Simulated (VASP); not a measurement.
# How the atoms sit in HBr

HBr (space group I4/mmm, No. 139), a = 5.131 Å and c = 3.344 Å. The picture shows the structure after relaxing cell and atoms with PBEsol in VASP.

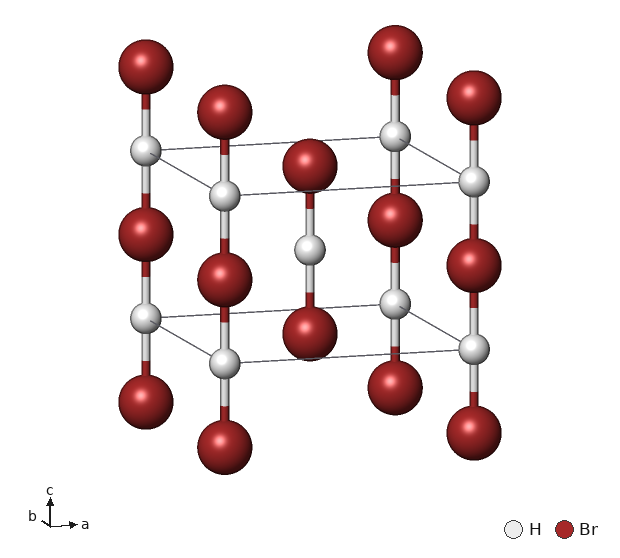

The frame is the conventional cell. Atoms beyond the cell are drawn where they complete the neighbours of those inside.

## Exercises

1. How many Br atoms surround each H, and how are they arranged?
2. And seen from Br: to which atoms is it bound?
3. Which formula do these two numbers give?

## Answers

1. Two Br, in a straight line, 1.67 Å away.
2. To two H.
3. Each H has 2 bonds to Br and each Br has 2 to H, so there is 2/2 = 1 Br for each H: HBr.

The run (VASP, cell relaxation, PBEsol, HBr, 2 atoms, k-mesh 7×7×7, cutoff 350 eV) took 8.8 s on 4 MPI ranks of AMD EPYC 7R43 (Zen 3), shared host.
